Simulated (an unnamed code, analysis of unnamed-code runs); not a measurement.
# electron on Ti: energy with the carrier kept on the first site against fraction of the hop, fitted and tested on a withheld row

System: electron on Ti, 32 Ti and 64 O in the cell. Cell as run: a = 9.077, b = 10.990, c = 9.758 Å, angles 90.0, 90.0, 90.0°, 96 atoms. From the study “Moving an added electron between Ti sites in TiO2 (Pbcn)”.

Method: energies of the points on the straight line between the two relaxed structures, PBEsol+U (Ti d 4.5 eV); PAW set soft_1 (analysis of the unnamed code runs 0.2.0). Settings shared by all rows: cutoff 420 eV, 1×1×1 k-mesh, smearing width 0.01 eV. The cell carries charge −1 in a uniform background. On this line the electron must cross about 0.26 eV to hop 3.08 Å; the ends differ by 0.015 eV, although the sites are alike, so the higher end has not found its lowest form and the barrier is uncertain by that much. The top lies between computed points: the barrier is read where straight lines through the two branches cross, near a fraction of 0.51. A straight line need not be the lowest path, so the true barrier at this U can be lower, or higher if the ends can still break their symmetry. Limits: sampling at the zone centre alone can move energies of charged and open-shell states by tenths of an eV or more in cells of this size; gap and trapping depend on the U chosen (Ti d 4.5 eV).

Atoms on the straight line between the two relaxed structures; the second site's minimum lies at 0.015 eV.

The table, with one value held back:

```
fraction of the hop  energy with the carrier kept on the first site (eV)
                  0                                               0.0000
              0.125                                               0.0157
               0.25                                               0.0626
              0.375                                               0.1403
                0.5                                                    ?
              0.625                                               0.3865
```

Q: What energy with the carrier kept on the first site should the row at fraction of the hop = 0.5 hold? Fit a suitable law to the other rows.

**Law.** A carrier kept on its first site sees a nearly harmonic surface as the atoms move towards the structure of the second site, so its energy rises as λ x² from the minimum, with a cubic term for anharmonicity. In symbols, E = c2 x² + c3 x³, with energy with the carrier kept on the first site in eV.

**Fit.** Least squares on 4 rows gives c2 = 1.00991 and c3 = -0.03274.

```
fraction of the hop  computed      fit  computed − fit
              0.125    0.0157  0.01572        -0.00002
               0.25    0.0626  0.06261        -0.00001
              0.375    0.1403  0.14029         0.00001
              0.625    0.3865  0.38650         0.00000
```

Carried on to x = 1 the fit gives c2 + c3 = 0.977 eV, an estimate of the reorganisation energy beyond the rows computed; at x = 1/2 it gives 0.248 eV.

**Prediction.** At fraction of the hop = 0.5 the law predicts 0.24839 eV. The computed value is 0.2485 eV, 0.00011 above the prediction (under 0.1 % of it). The row lies between fitted rows, so this is an interpolation.

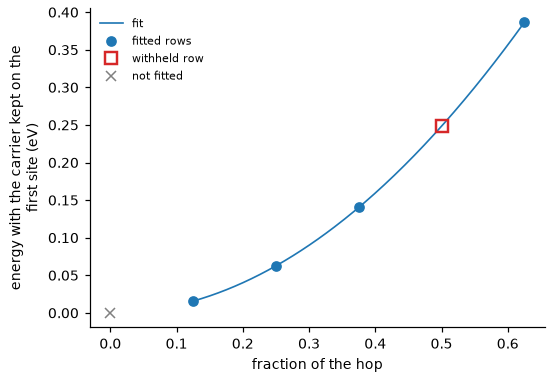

The rows, the fitted law and the withheld row.

Measured cost of this study's runs, whether or not they are used above (unnamed code, TiO2, 96 atoms, k-mesh 1×1×1, cutoff 420 eV), all on 1 × NVIDIA GB200 (shared by up to 2 runs) with 32 threads of Arm Neoverse V2, shared host:

| run | level | charge | runs | wall time |
| --- | --- | --- | --- | --- |
| relaxation of atoms | PBEsol+U | 0 | 1 | 4.4 s |
| relaxation of atoms | PBEsol+U, spin-polarised | -1 | 2 | 13 to 23 s each |
| SCF, from a saved state | PBEsol+U, spin-polarised | -1 | 10 | 3.1 to 19 s each |
| SCF | PBEsol+U, spin-polarised | -1 | 1 | 4.3 s |

Each time is that of one step. Some steps read the files of earlier runs, which need not all be listed here.

[Logs are printed without paths, hosts, clocks, repeated set-up lines and the standing remarks that a program may print on its own settings, such as how far it seeks lower states.]

[Hosts, paths, dates, database ids (printed as entryN), source tags and the programs' standing remarks are cut or masked in the printed files.]
